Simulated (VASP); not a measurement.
# Sound and unsound inputs on SbAs, part 2 of 3

Aim: change the input of a sound run on SbAs piece by piece and see what each change does. All runs use PBEsol. The start is a computed cell from the Materials Project.

VASP 6.6.1; PBEsol; plane waves and PAW (Sb, As).

Still holding for the runs below: The k-mesh is coarse for a metal.

So far. Step 2 (Reference run): The pressure is -1.52 GPa and the largest force 0.158 eV/Å, so the cell is not at a minimum at these settings. Step 3 (A single point (PBEsol), changed input): Against the reference run the energy at zero smearing moves by +0.09 meV an atom and the pressure by +0.01 GPa.

**5. A single point (PBEsol), changed input, try 2**

A single point gives energy, forces and stress at these settings. Some settings are moved from the usual, to see what they do.

INCAR

```
SYSTEM = SbAs
PREC = Accurate
ENCUT = 700
EDIFF = 1E-06
NELM = 100
ISMEAR = -1
SIGMA = 0.05
LREAL = .FALSE.
ALGO = Normal
GGA = PS
NBANDS = 11
LORBIT = 11
LWAVE = .FALSE.
LCHARG = .FALSE.
KPAR = 2
ISIF = 2
```

POSCAR

```
SbAs
1.0
    2.0327141219      1.1735880455      3.7165943000
   -2.0327141219      1.1735880455      3.7165943000
    0.0000000000     -2.3471760909      3.7165943000
Sb As
1 1
Direct
    0.2290984100      0.2290984100      0.2290984100
    0.7708995900      0.7708995900      0.7708995900
```

KPOINTS

```
Automatic mesh
0
Monkhorst-Pack
5 5 5
0 0 0
```

PAW data sets: Sb and As (PBE family, release 64).

Launch:

```bash
mpirun -np 2 vasp_std
```

Output:

```text
[... set-up lines as in an earlier step ...]
 entering main loop
       N       E                     dE             d eps       ncg     rms          rms(c)
DAV:   1     0.413167059808E+02    0.41317E+02   -0.46948E+03   418   0.947E+02
DAV:   2    -0.710868426994E+01   -0.48425E+02   -0.46984E+02   580   0.122E+02
DAV:   3    -0.975763595254E+01   -0.26490E+01   -0.26375E+01   507   0.330E+01
DAV:   4    -0.978415847319E+01   -0.26523E-01   -0.26518E-01   472   0.372E+00
DAV:   5    -0.978437894238E+01   -0.22047E-03   -0.22047E-03   493   0.386E-01    0.301E+00
DAV:   6    -0.972217560595E+01    0.62203E-01   -0.21751E-01   454   0.159E+00    0.183E+00
DAV:   7    -0.971607681414E+01    0.60988E-02   -0.26946E-02   478   0.842E-01    0.641E-01
DAV:   8    -0.971458249262E+01    0.14943E-02   -0.32145E-03   457   0.285E-01    0.771E-02
DAV:   9    -0.971457006978E+01    0.12423E-04   -0.48027E-04   454   0.121E-01    0.432E-02
DAV:  10    -0.971457195295E+01   -0.18832E-05   -0.23700E-05   490   0.314E-02    0.211E-02
DAV:  11    -0.971457170780E+01    0.24515E-06   -0.15239E-05   451   0.158E-02    0.383E-03
DAV:  12    -0.971457154856E+01    0.15924E-06   -0.12567E-06   221   0.674E-03
   1 F= -.97145715E+01 E0= -.97123608E+01  d E =-.442153E-02
```

Wall time 14 s (2 MPI ranks of AMD EPYC 7R43, shared host); peak memory 0.41 GiB; 26 s of CPU time.

OUTCAR, selected parts (step 5):

```text
   k-points           NKPTS =     19   k-points in BZ     NKDIM =     19   number of bands    NBANDS=     11

   ENCUT  =  700.0 eV  51.45 Ry    7.17 a.u.   9.48  9.48  9.48*2*pi/ulx,y,z

   NELECT =      10.0000    total number of electrons

 E-fermi :   6.1446

 k-point     1 :       0.0000    0.0000    0.0000
  band No.  band energies     occupation
      1      -7.5701      2.00000
      2       0.4946      2.00000
      3       3.7633      2.00000
      4       4.2281      2.00000
      5       4.2281      2.00000
      6       7.8848      0.00000
      7       8.8691      0.00000
      8       8.8691      0.00000
      9      12.0183      0.00000
     10      12.0183      0.00000
    ...

  Total       -0.3922380     -0.3922380     -1.0434855      0.0000000     -0.0000000      0.0000000
  in kB      -11.8133161    -11.8133161    -31.4274113      0.0000000     -0.0000000      0.0000000
  external PRESSURE =     -18.3513478 kB  Pullay stress =       0.0000000 kB

 POSITION                                       TOTAL-FORCE (eV/Angst)
 -----------------------------------------------------------------------------------
      0.00000      0.00000      2.55440         0.000000      0.000000      0.031508
      0.00000      0.00000      8.59536         0.000000     -0.000000     -0.031508
 -----------------------------------------------------------------------------------
    total drift:                                0.000000      0.000000      0.000298

  FREE ENERGIE OF THE ION-ELECTRON SYSTEM (eV)
  ---------------------------------------------------
  free  energy   TOTEN  =        -9.7145715486 eV

  energy  without entropy=       -9.7101500152  energy(sigma->0) =       -9.71236078

[... 3 parts as in an earlier step ...]

[... 12 further parts left out ...]
```

The run converged; its settings lie outside those of the reference runs, so its numbers are set aside.

Against the sound run on this cell (reference run) the energy at zero smearing moves by -20.8 meV an atom and the pressure by -0.31 GPa.

Settings moved from the usual: k-mesh = 5×5×5 and ENCUT = 700.

The mesh holds 19 irreducible points against 65.

**6. Full relaxation (PBEsol), changed input**

The start need not lie at this functional's minimum. ISIF = 3 frees volume, shape and positions, and EDIFFG sets the threshold on forces and stress at which the search stops. Some settings are moved from the usual, to see what they do.

INCAR: that of step 5 with these lines changed.

```diff
@@ -2,3 +2,3 @@
 PREC = Accurate
-ENCUT = 700
+ENCUT = 400
 EDIFF = 1E-06
@@ -15,2 +15,6 @@
 KPAR = 2
-ISIF = 2
+IBRION = 2
+NSW = 60
+ISIF = 3
+EDIFFG = -0.02
+PSTRESS = 100
```

POSCAR is that of step 5.

KPOINTS

```
Automatic mesh
0
Gamma
8 8 8
0 0 0
```

Launch:

```bash
mpirun -np 2 vasp_std
```

Output:

```text
[... set-up lines as in an earlier step ...]
 entering main loop
       N       E                     dE             d eps       ncg     rms          rms(c)
[... 11 cycles as in an earlier step ...]
DAV:  12    -0.967159086433E+01    0.22703E-06   -0.10933E-06   850   0.639E-03
   1 F= -.63512872E+01 E0= -.63504259E+01  d E =-.635129E+01
 curvature:   0.00 expect dE= 0.000E+00 dE for cont linesearch  0.000E+00
 trial: gam= 0.00000 g(F)=  0.240E-02 g(S)=  0.106E+01 ort = 0.000E+00 (trialstep = 0.100E+01)
 search vector abs. value=  0.106E+01
 bond charge predicted
       N       E                     dE             d eps       ncg     rms          rms(c)
DAV:   1    -0.100597821815E+02   -0.38819E+00   -0.37195E+01  1460   0.320E+01    0.610E+00
DAV:   2    -0.917293356431E+01    0.88685E+00   -0.93012E-01  1571   0.595E+00    0.325E+00
DAV:   3    -0.878474380640E+01    0.38819E+00   -0.80725E-01  1448   0.439E+00    0.112E+00
DAV:   4    -0.877948757536E+01    0.52562E-02   -0.24070E-02  1613   0.990E-01    0.632E-01
DAV:   5    -0.877752354219E+01    0.19640E-02   -0.40778E-03  1604   0.337E-01    0.257E-01
DAV:   6    -0.877746773344E+01    0.55809E-04   -0.18882E-04  1532   0.902E-02    0.489E-02
DAV:   7    -0.877746540827E+01    0.23252E-05   -0.16183E-05  1719   0.231E-02    0.108E-02
DAV:   8    -0.877746438275E+01    0.10255E-05   -0.15072E-06   949   0.813E-03    0.439E-03
DAV:   9    -0.877746409407E+01    0.28868E-06   -0.30804E-07   775   0.338E-03
   2 F= -.62943762E+01 E0= -.62929603E+01  d E =0.569109E-01
[... from here on, the cycles between the ionic steps are left out ...]
   3 F= -.66435839E+01 E0= -.66418963E+01  d E =-.292297E+00
   4 F= -.66438479E+01 E0= -.66421644E+01  d E =-.292561E+00
   5 F= -.67530903E+01 E0= -.67512701E+01  d E =-.109242E+00
   6 F= -.67888073E+01 E0= -.67865484E+01  d E =-.144959E+00
   7 F= -.67773023E+01 E0= -.67756343E+01  d E =0.115050E-01
   8 F= -.68002371E+01 E0= -.67983280E+01  d E =-.114298E-01
   9 F= -.68020557E+01 E0= -.68004287E+01  d E =-.181856E-02
  10 F= -.68032555E+01 E0= -.68016189E+01  d E =-.301835E-02
 curvature:  -1.38 expect dE=-0.243E-03 dE for cont linesearch -0.142E-03
 ZBRENT: extrapolating
 opt :   2.8500  next Energy=    -6.803405 (dE=-0.317E-02)
 bond charge predicted
       N       E                     dE             d eps       ncg     rms          rms(c)
DAV:   1    -0.953479012237E+01   -0.11305E-03   -0.13066E-02  1592   0.618E-01    0.531E-02
DAV:   2    -0.953478580314E+01    0.43192E-05   -0.35434E-04  1535   0.127E-01    0.314E-02
DAV:   3    -0.953477191894E+01    0.13884E-04   -0.49149E-05  1679   0.394E-02    0.441E-03
DAV:   4    -0.953477201150E+01   -0.92562E-07   -0.45569E-06  1562   0.143E-02
  11 F= -.68034312E+01 E0= -.68018124E+01  d E =-.319410E-02
 curvature:  -1.46 expect dE=-0.834E-04 dE for cont linesearch -0.295E-05
 trial: gam=-0.04671 g(F)=  0.136E-04 g(S)=  0.435E-04 ort = 0.681E-04 (trialstep = 0.136E+01)
 search vector abs. value=  0.558E-04
 reached required accuracy - stopping structural energy minimisation
```

Wall time 95 s (2 MPI ranks); peak memory 0.34 GiB.

Parts of OUTCAR (step 6):

```text
   NELECT =      10.0000    total number of electrons

 E-fermi :   8.3620

 k-point     1 :       0.0000    0.0000    0.0000
  band No.  band energies     occupation
      1      -6.5794      2.00000
      2       4.0592      2.00000
      3       5.9758      2.00000
      4       6.1748      2.00000
      5       6.1748      2.00000
      6      11.7554      0.00000
      7      12.1093      0.00000
      8      12.1093      0.00000
      9      13.5336      0.00000
     10      13.5336      0.00000
    ...

  Total        2.7096269      2.7096269      2.7019930      0.0000000      0.0000000      0.0000000
  in kB       99.2050101     99.2050101     98.9255151      0.0000000      0.0000000      0.0000000
  external PRESSURE =      -0.8881549 kB  Pullay stress =     100.0000000 kB

 POSITION                                       TOTAL-FORCE (eV/Angst)
 -----------------------------------------------------------------------------------
     -0.00000      0.00000      2.37687         0.000000     -0.000000     -0.011883
     -0.00000      0.00000      7.46816        -0.000000      0.000000      0.011883
 -----------------------------------------------------------------------------------
    total drift:                               -0.000000     -0.000000      0.000155

  FREE ENERGIE OF THE ION-ELECTRON SYSTEM (eV)
  ---------------------------------------------------
  free  energy   TOTEN  =        -9.5347720115 eV

  energy  without entropy=       -9.5315343254  energy(sigma->0) =       -9.53315317

 reached required accuracy - stopping structural energy minimisation

[... 7 parts as in an earlier step ...]

[... 10 further parts left out ...]
```

PSTRESS = 100 sets a target pressure of 10 GPa, a physical condition rather than a numerical setting. Under PSTRESS the energies of the steps are enthalpies, with the pressure-volume term. After so large a change of volume the plane waves of the start cell no longer fit, so the final stress carries a basis-set error. The run keeps the 6 symmetry operations of its start, so it cannot find a distortion of lower symmetry.

Relaxation path:

```csv
step,energy less that of the first step (eV),largest force (eV/Å),pressure (GPa),volume (Å³)
1,0.0000,0.1579,-1.52,53.20
2,0.0569,2.6217,31.20,39.78
3,-0.2923,1.1956,9.84,46.16
4,-0.2926,1.2263,10.21,46.00
5,-0.4018,0.6464,10.80,44.50
6,-0.4375,0.1220,13.09,42.71
7,-0.4260,0.2097,5.76,45.31
8,-0.4489,0.0403,9.85,43.76
9,-0.4508,0.0318,9.88,43.76
10,-0.4520,0.0175,9.90,43.76
11,-0.4521,0.0119,9.91,43.76
```

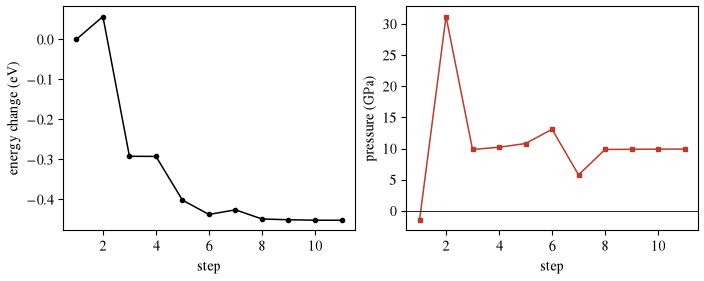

Energy and pressure along the relaxation.

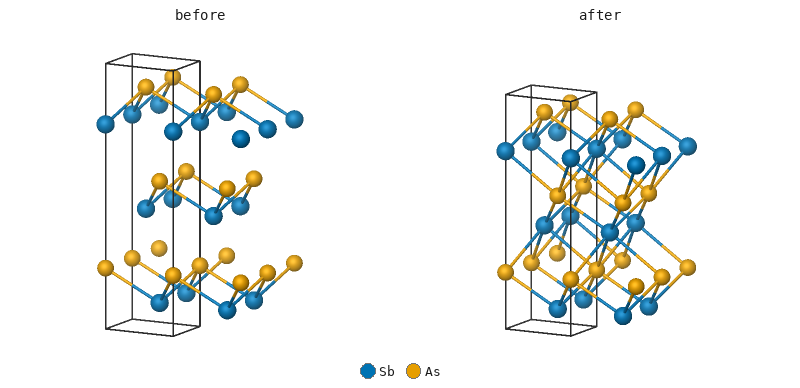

The structure before and after the relaxation, drawn at the same scale. Bonds to atoms that aren't drawn are left out.

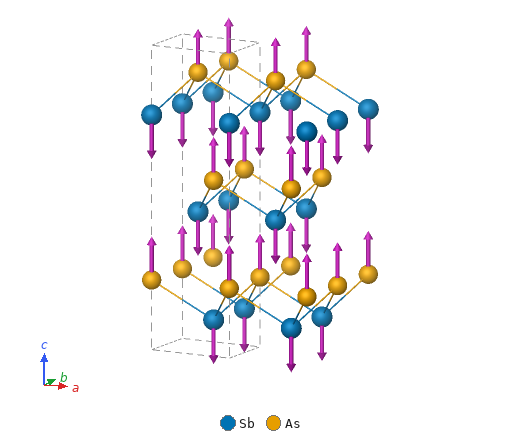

Displacements in the relaxation, exaggerated, measured against the changing cell; the longest in the cell stands for 0.12 Å. Bonds to atoms that aren't drawn are left out. 2×2×1 conventional cells are drawn. Some periodic images of atoms are drawn too.

```
conventional cell, symmetrised  before  after   change
                         a (Å)   4.065  3.924   -3.5 %
                         b (Å)   4.065  3.924   -3.5 %
                         c (Å)  11.150  9.845  -11.7 %
              volume (Å³/atom)   26.60  21.88  -17.7 %
```

The atoms that moved most (Å, as changes of fractional coordinates times the final cell):

| atom | dx | dy | dz | length |
| --- | --- | --- | --- | --- |
| Sb1 | 0.000 | 0.000 | 0.121 | 0.121 |
| As2 | 0.000 | 0.000 | -0.121 | 0.121 |

The relaxed structure:

```xyz
2
Lattice="1.9620 1.1328 3.2817 -1.9620 1.1328 3.2817 0.0000 -2.2655 3.2817" Properties=species:S:1:pos:R:3 pbc="T T T"
Sb    0.0000    0.0000    2.3769
As    0.0000    0.0000    7.4682
```

Numbers from this step:

| Property | Result |
| --- | --- |
| bands | 11 |
| free energy (TOTEN) | -9.535 eV |
| energy at zero smearing | -9.533 eV |
| enthalpy | -6.803 eV |
| Fermi energy | 8.362 eV |
| pressure | 9.911 GPa |
| SCF cycles over all ionic steps | 74 |

It ends with a largest force of 0.012 eV/Å and a pressure of 9.91 GPa.

**7. Full relaxation (PBEsol), changed input, try 2**

This run is made with a changed input; what comes of it follows.

INCAR

```
SYSTEM = SbAs
PREC = Normal
ENCUT = 180
EDIFF = 1E-06
NELM = 57
ISMEAR = -1
SIGMA = 0.05
LREAL = .FALSE.
ALGO = Normal
GGA = PS
NBANDS = 11
LORBIT = 11
LWAVE = .FALSE.
LCHARG = .FALSE.
KPAR = 2
IBRION = 2
NSW = 30
ISIF = 3
EDIFFG = -0.01
```

POSCAR is that of step 6.

KPOINTS is that of step 6.

Launch:

```bash
mpirun -np 2 vasp_std
```

Output:

```text
[... set-up lines as in an earlier step ...]
 entering main loop
       N       E                     dE             d eps       ncg     rms          rms(c)
DAV:   1     0.114517035442E+02    0.11452E+02   -0.20968E+03  1438   0.309E+02
DAV:   2    -0.898893968048E+01   -0.20441E+02   -0.19725E+02  1839   0.765E+01
DAV:   3    -0.973820622941E+01   -0.74927E+00   -0.74653E+00  1706   0.155E+01
DAV:   4    -0.974169028091E+01   -0.34841E-02   -0.34838E-02  1604   0.124E+00
DAV:   5    -0.974170550163E+01   -0.15221E-04   -0.15221E-04  1682   0.822E-02    0.344E+00
DAV:   6    -0.967671771027E+01    0.64988E-01   -0.22251E-01  1490   0.160E+00    0.210E+00
DAV:   7    -0.966989299507E+01    0.68247E-02   -0.27699E-02  1694   0.818E-01    0.695E-01
DAV:   8    -0.966839584437E+01    0.14972E-02   -0.34371E-03  1496   0.269E-01    0.766E-02
DAV:   9    -0.966838847702E+01    0.73674E-05   -0.48755E-04  1592   0.118E-01    0.468E-02
DAV:  10    -0.966839011533E+01   -0.16383E-05   -0.22603E-05  1687   0.286E-02    0.222E-02
DAV:  11    -0.966839045325E+01   -0.33792E-06   -0.13918E-05  1568   0.151E-02    0.426E-03
DAV:  12    -0.966839018498E+01    0.26827E-06   -0.99350E-07   841   0.586E-03
   1 F= -.96683902E+01 E0= -.96675322E+01  d E =-.966839E+01
 curvature:   0.00 expect dE= 0.000E+00 dE for cont linesearch  0.000E+00
 trial: gam= 0.00000 g(F)=  0.262E-02 g(S)=  0.290E-01 ort = 0.000E+00 (trialstep = 0.100E+01)
 search vector abs. value=  0.316E-01
 bond charge predicted
       N       E                     dE             d eps       ncg     rms          rms(c)
DAV:   1    -0.971762037889E+01   -0.49230E-01   -0.10208E+00  1472   0.472E+00    0.821E-01
DAV:   2    -0.969365236530E+01    0.23968E-01   -0.32081E-02  1520   0.964E-01    0.450E-01
DAV:   3    -0.968374214891E+01    0.99102E-02   -0.21025E-02  1454   0.676E-01    0.131E-01
DAV:   4    -0.968356419394E+01    0.17795E-03   -0.56201E-04  1649   0.133E-01    0.952E-02
DAV:   5    -0.968352626472E+01    0.37929E-04   -0.63112E-05  1601   0.412E-02    0.324E-02
DAV:   6    -0.968352516963E+01    0.10951E-05   -0.40187E-06  1535   0.117E-02    0.210E-03
DAV:   7    -0.968352481166E+01    0.35798E-06   -0.62348E-07   817   0.413E-03
   2 F= -.96835248E+01 E0= -.96823828E+01  d E =-.151346E-01
[... from here on, the cycles between the ionic steps are left out ...]
   3 F= -.96835926E+01 E0= -.96824726E+01  d E =-.152025E-01
   4 F= -.96974930E+01 E0= -.96961676E+01  d E =-.139003E-01
   5 F= -.97042288E+01 E0= -.97025361E+01  d E =-.206362E-01
   6 F= -.97044525E+01 E0= -.97028198E+01  d E =-.208598E-01
   7 F= -.97052879E+01 E0= -.97040498E+01  d E =-.835425E-03
   8 F= -.97055714E+01 E0= -.97042173E+01  d E =-.111891E-02
   9 F= -.97062132E+01 E0= -.97051055E+01  d E =-.641782E-03
  10 F= -.97062383E+01 E0= -.97051727E+01  d E =-.666955E-03
  11 F= -.97062383E+01 E0= -.97051764E+01  d E =-.666952E-03
 curvature:  -0.92 expect dE=-0.225E-04 dE for cont linesearch -0.491E-07
 ZBRENT: bracketing found
 ZBRENT: accuracy reached
 trial: gam=-0.01854 g(F)=  0.833E-05 g(S)=  0.160E-04 ort =-0.794E-05 (trialstep = 0.124E+01)
 search vector abs. value=  0.251E-04
 bond charge predicted
       N       E                     dE             d eps       ncg     rms          rms(c)
DAV:   1    -0.970627892778E+01   -0.40543E-04   -0.10802E-03  1499   0.159E-01    0.207E-02
DAV:   2    -0.970626346575E+01    0.15462E-04   -0.33927E-05  1550   0.339E-02    0.127E-02
DAV:   3    -0.970625611995E+01    0.73458E-05   -0.15123E-05  1448   0.183E-02    0.307E-03
DAV:   4    -0.970625603742E+01    0.82539E-07   -0.37204E-07   829   0.354E-03
  12 F= -.97062560E+01 E0= -.97051806E+01  d E =-.177125E-04
 trial-energy change:   -0.000018  1 .order   -0.000018   -0.000030   -0.000006
 step:   1.5172(harm=  1.5172)  dis= 0.00077  next Energy=    -9.706257 (dE=-0.186E-04)
 reached required accuracy - stopping structural energy minimisation
```

It took 14 s on 2 MPI ranks; peak memory 0.17 GiB.

From OUTCAR (step 7):

```text
   ENCUT  =  180.0 eV  13.23 Ry    3.64 a.u.   4.81  4.81  4.81*2*pi/ulx,y,z

   NELECT =      10.0000    total number of electrons

 E-fermi :   6.8364

 k-point     1 :       0.0000    0.0000    0.0000
  band No.  band energies     occupation
      1      -7.1958      2.00000
      2       1.6124      2.00000
      3       4.5880      2.00000
      4       4.7907      2.00000
      5       4.7907      2.00000
      6       9.1949      0.00000
      7       9.9048      0.00000
      8       9.9048      0.00000
      9      12.3436      0.00000
     10      12.3436      0.00000
    ...

  Total        0.0114697      0.0114697     -0.0027003      0.0000000     -0.0000000      0.0000000
  in kB        0.3687371      0.3687371     -0.0868111      0.0000000     -0.0000000      0.0000000
  external PRESSURE =       0.2168877 kB  Pullay stress =       0.0000000 kB

 POSITION                                       TOTAL-FORCE (eV/Angst)
 -----------------------------------------------------------------------------------
      0.00000      0.00000      2.45611         0.000000      0.000000      0.009570
      0.00000      0.00000      8.04127        -0.000000     -0.000000     -0.009570
 -----------------------------------------------------------------------------------
    total drift:                                0.000000     -0.000000     -0.000444

  FREE ENERGIE OF THE ION-ELECTRON SYSTEM (eV)
  ---------------------------------------------------
  free  energy   TOTEN  =        -9.7062560374 eV

  energy  without entropy=       -9.7041051045  energy(sigma->0) =       -9.70518057

[... 6 parts as in an earlier step ...]

[... 11 further parts left out ...]
```

CONTCAR:

```
SbAs
   1.00000000000000
     2.0276679467115146    1.1706746348944663    3.4991342751274326
    -2.0276679467115146    1.1706746348944663    3.4991342751274326
     0.0000000000000000   -2.3413492696951286    3.4991342751292844
  Sb              As
     1     1
Direct
     0.2339729189540015    0.2339729189540015    0.2339729189540011
     0.7660250810459966    0.7660250810459966    0.7660250810459970
```

Convergence was reached, but on settings outside the sound range, so the numbers are no properties of the crystal.

The fault in the input: cell relaxed at a low cutoff (ENCUT = 180 and PREC = "Normal"). Relax cells at about 1.3 times the default cutoff with PREC = Accurate.

(Continued in part 3 of 3.)

[Lines on the potential files, build, host, timing and source positions are cut from VASP's logs without a mark.]

[Logs are printed without paths, hosts, clocks, repeated set-up lines and the standing remarks that a program may print on its own settings, such as how far it seeks lower states.]

[Hosts, paths, dates, database ids (printed as entryN), source tags and the programs' standing remarks are cut or masked in the printed files.]

[A measured line is paired with the nearest computed mode of its activity, which favours agreement.]

[In band tables of VASP the shares of atoms and orbitals are scaled to a sum of 1 inside the atoms' spheres.]
